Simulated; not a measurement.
This input was run:

```
crystal:
  lattice:
    - [5.3701617487, 0.0, 0.0]
    - [-2.6850808743, 4.6506964968, 0.0]
    - [0.0, 0.0, 31.3829386299]
  atoms:
    - { symbol: Tl, position: [0.6666666667, 0.3333333333, 0.2396183248] }
    - { symbol: Na, position: [0.3333333333, 0.6666666667, 0.2928308566] }
    - { symbol: Tl, position: [0.6666666667, 0.3333333333, 0.3434475388] }
    - { symbol: Tl, position: [0.0, 0.0, 0.359894396] }
    - { symbol: Na, position: [0.3333333333, 0.6666666667, 0.4085737261] }
    - { symbol: Tl, position: [0.0, 0.0, 0.4636927789] }
    - { symbol: Na, position: [0.6666666667, 0.3333333333, 0.4872463386] }
    - { symbol: Tl, position: [0.3333333333, 0.6666666667, 0.5125249539] }
    - { symbol: Na, position: [0.0, 0.0, 0.5682375582] }
    - { symbol: Tl, position: [0.3333333333, 0.6666666667, 0.6156863916] }
    - { symbol: Tl, position: [0.6666666667, 0.3333333333, 0.6314295048] }
    - { symbol: Na, position: [0.0, 0.0, 0.6879563798] }
    - { symbol: Tl, position: [0.6666666667, 0.3333333333, 0.7317096953] }
    - { symbol: Na, position: [0.3333333333, 0.6666666667, 0.7620306849] }
basis:
  ecutwfc: 420
kpoints:
  mp_grid: { grid: [9, 9, 1] }
  band_path:
    path:
      - [0.5, 0, 0]
      - [0, 0, 0]
      - [0.3333333333333, 0.3333333333333, 0]
      - [0.5, 0, 0]
    npoints: 12
hamiltonian:
  xc: pbe
scf:
  occupations: { method: gaussian, width: 0.1 }
  n_extra_bands: 68
output:
  forces: true
  eigenvalues: true
  populations: true
  fatbands: true
  write_density: true
  write_potential: true
  elf: true
  volumetric_format: npy
magnetization:
  noncollinear: true
  spin_orbit: true
efield:
  axis: 3
  dipole_correction: true
  ramp_width: 0.04
```

Run as:
```bash
dft run input.yaml --threads 4 --pin off --max-ram 10240MiB --backend cpu --events-out ev --progress --plain --runs-dir out
```

What does the potential across the slab give for the work function?

The work function is 2.85 eV at the right face and 3.61 eV at the left. The vacuum level is 0.76 eV higher at the left than at the right, so the slab carries a dipole along its normal; the ramp in the vacuum, at or near the edge of the plot, is the dipole correction that keeps each side flat. The outermost atoms are 16.4 Å apart, which leaves 15.0 Å of vacuum in a cell 31.4 Å high.

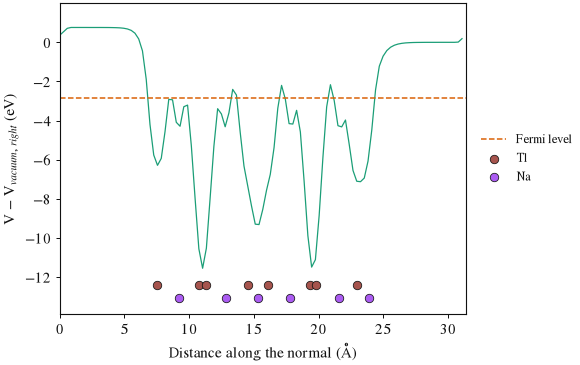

Plane-averaged electrostatic potential energy of an electron across the slab; circles at the bottom mark the heights of the atoms.

Run time: the PBE single point with spin-orbit coupling behind this (14 atoms in its input) took 18 min of wall time on 4 threads of Intel Xeon at 2.7 GHz, with a peak memory of 9.1 GiB. The host was shared, and the program was a development build.
